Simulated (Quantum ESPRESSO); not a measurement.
# Na 3s states at the surface of Na

A free-standing slab of Na with (100) faces, 8 atomic layers thick. A PBEsol calculation by Quantum ESPRESSO (a plane-wave cutoff of 544 eV and 10 × 10 × 1 k-points). Curves are smoothed (Gaussian, σ = 0.15 eV).

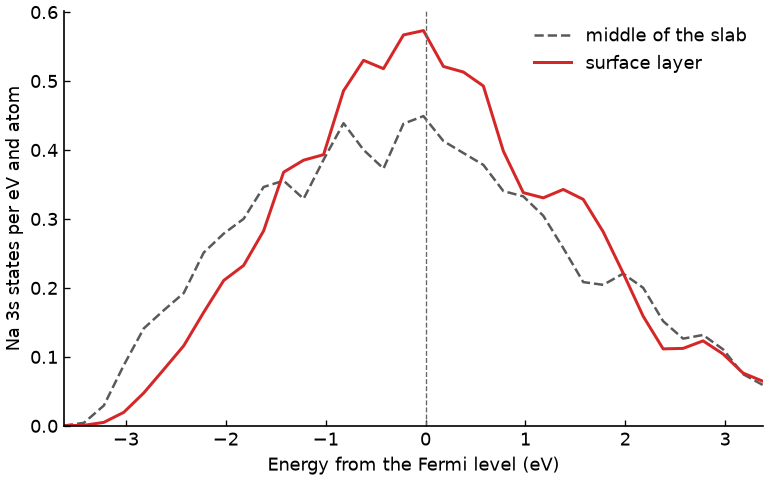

In the range drawn the filled Na 3s states of a surface atom lie at −1.01 eV on average, those of an atom in the middle of the slab at −1.26 eV. At the Fermi level the surface atom has 0.57 Na 3s states per eV, the inner one 0.45.

So thin a slab has no true bulk in its middle.

Measured cost of this study's runs, whether or not they are used above (PBEsol, Na, 8 atoms, k-mesh 10×10×1, cutoff 544.2 eV), all on 4 MPI ranks of Arm Neoverse V2, shared host:

| program | run | wall time |
| --- | --- | --- |
| Quantum ESPRESSO's pw.x | SCF | 2 min |
| Quantum ESPRESSO's projwfc.x | projections | 1.4 s |

Each time is that of one step. Some steps read the files of earlier runs, which need not all be listed here.

[This study's Quantum ESPRESSO runs used version 7.5.]
